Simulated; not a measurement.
# Which axis? Three views of BaSi₂

BaSi₂, orthorhombic, space group Pnma (No. 62), a = 8.734 Å, b = 6.571 Å and c = 11.236 Å. Cell and atoms were relaxed with LDA.

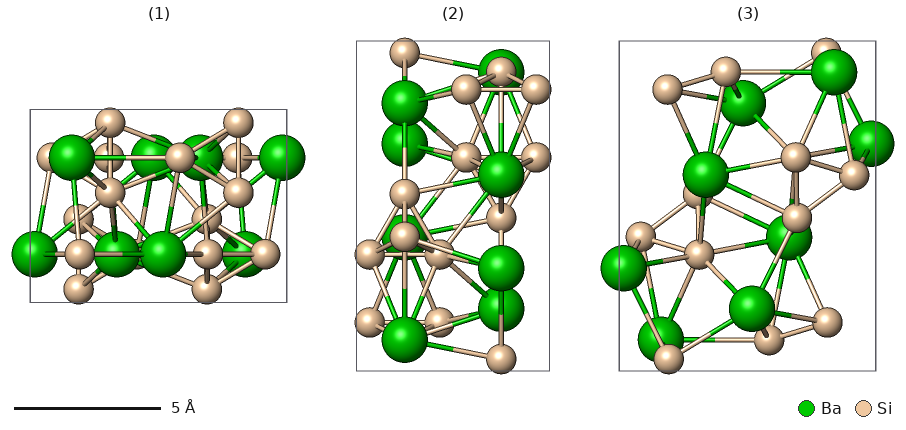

**Panel (1) looks down which axis?** Down c: its outline is spanned by a and b (8.73 by 6.57 Å), which the scale bar confirms.

**Panel (2) looks down which axis?** Down a: its outline is spanned by b and c (6.57 by 11.24 Å), which the scale bar confirms.

**Panel (3) looks down which axis?** Down b: its outline is spanned by a and c (8.73 by 11.24 Å), which the scale bar confirms.

Cost of the run (cell relaxation, LDA, BaSi2, 24 atoms, k-mesh 4×6×4, cutoff 420 eV): 5.1 min of wall time on 8 threads of Arm Neoverse N1, shared host.
